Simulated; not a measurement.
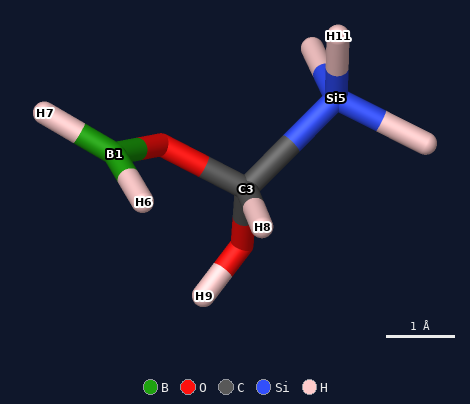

*The input geometry (stick view, seen at a tilt; atoms are numbered from 1 in the order of the input).*

Bond lengths as drawn: B–H 1.20 Å, B–O 1.34 Å, C–H 1.10 Å, C–O 1.39 to 1.43 Å, C–Si 1.91 Å, H–O 0.96 Å and H–Si 1.48 to 1.49 Å.

**Single-point calculation, with input and output: CH7BO2Si**

System: CH7BO2Si, SMILES BOC(O)[SiH3].
Method: RKS CAM-B3LYP-d3bj/ANO-RCC-VTZP.

The geometry comes from this level: PBE0-D4/def2-TZVP.

### Input file
```yaml
crystal:
  periodic: [false, false, false]
  atoms:
    - {symbol: B, position_ang: [-0.256650, 1.747867, 1.173345]}
    - {symbol: O, position_ang: [-0.126074, 1.106043, 0.000944]}
    - {symbol: C, position_ang: [-0.410409, -0.287664, -0.133437]}
    - {symbol: O, position_ang: [-1.400632, -0.483215, -1.085962]}
    - {symbol: Si, position_ang: [1.166809, -1.180705, -0.737623]}
    - {symbol: H, position_ang: [-0.655292, 1.153679, 2.141479]}
    - {symbol: H, position_ang: [0.029977, 2.908027, 1.195226]}
    - {symbol: H, position_ang: [-0.722639, -0.658888, 0.855006]}
    - {symbol: H, position_ang: [-2.238840, -0.148954, -0.749348]}
    - {symbol: H, position_ang: [1.553950, -0.646518, -2.064683]}
    - {symbol: H, position_ang: [2.241465, -0.926733, 0.256180]}
    - {symbol: H, position_ang: [0.895434, -2.638140, -0.817228]}
basis:
  gaussian: {orbitals: ANO-RCC-VTZP}
hamiltonian: {xc: {name: CAM-B3LYP}, dispersion: d3bj}
```

Run as:
```bash
dft run in.yaml --threads 4 --pin off --events-out ev --progress --plain --max-ram 10444MiB
```

### Log
```
Functional definition: CAM-B3LYP
  name "CAM-B3LYP"
  cite "Yanai, Tew & Handy, Chem. Phys. Lett. 393, 51 (2004) doi:10.1016/j.cplett.2004.06.011"
  cite "Iikura, Tsuneda, Yanai & Hirao, J. Chem. Phys. 115, 3540 (2001) doi:10.1063/1.1383587"
  cite "Becke, Phys. Rev. A 38, 3098 (1988) doi:10.1103/PhysRevA.38.3098"
  cite "Lee, Yang & Parr, Phys. Rev. B 37, 785 (1988) doi:10.1103/PhysRevB.37.785"
  cite "Vosko, Wilk & Nusair, Can. J. Phys. 58, 1200 (1980) doi:10.1139/p80-159"
  parameter alpha = 0.19
  parameter beta = 0.46
  parameter omega = 0.33/bohr
  parameter ac = 0.81
  # Exact exchange under (alpha + beta erf(omega r))/r, Becke's under what is left of 1/r.
  exchange = (1 - alpha - beta)*b88_x + beta*b88_x_sr(omega) + alpha*exact_x + beta*exact_x_lr(omega)
  correlation = (1 - ac)*vwn5_c + ac*lyp_c
1680 factors; their error is unknown
526 factors; integrals over basis functions are off by at most 1.2e-5 eV
mean field evaluation 1: about -13815.1986 eV, gradient 5.4e1 eV
mean field evaluation 2: about -13811.9005 eV, gradient 7.2e1 eV
mean field evaluation 4: about -13820.1360 eV, gradient 3.0e0 eV
mean field evaluation 8: about -13820.1516 eV, gradient 5.0e-2 eV
mean field evaluation 16: about -13820.2031 eV, gradient 1.8e-5 eV
mean field -13820.20308568 eV, -507.8830957285 hartree, gradient 1.8e-5 eV, S^2 0.000000; 0 other end points of the search recorded, 0 dependent functions left out
reference -13820.20324611 eV, -507.8831016243 hartree; 24, 24 occupied and 228, 228 virtual orbitals, 1680 factors
Total energy: -13820.38541150 eV, -507.8897960791 hartree
Relativity: scalar
```

### Summary

| quantity | value |
| --- | --- |
| outcome | converged |
| total energy | −13820.3854 eV |
| mean-field energy | −13820.2032 eV |
| dispersion energy | −0.1822 eV |
| SCF solution under orbital rotations | stable |
| hardware | 4 threads of Arm Neoverse V1, 23 GiB of memory available, shared host |
| wall time | 8 s (CPU time 29 s) |
| peak memory | 0.86 GiB |
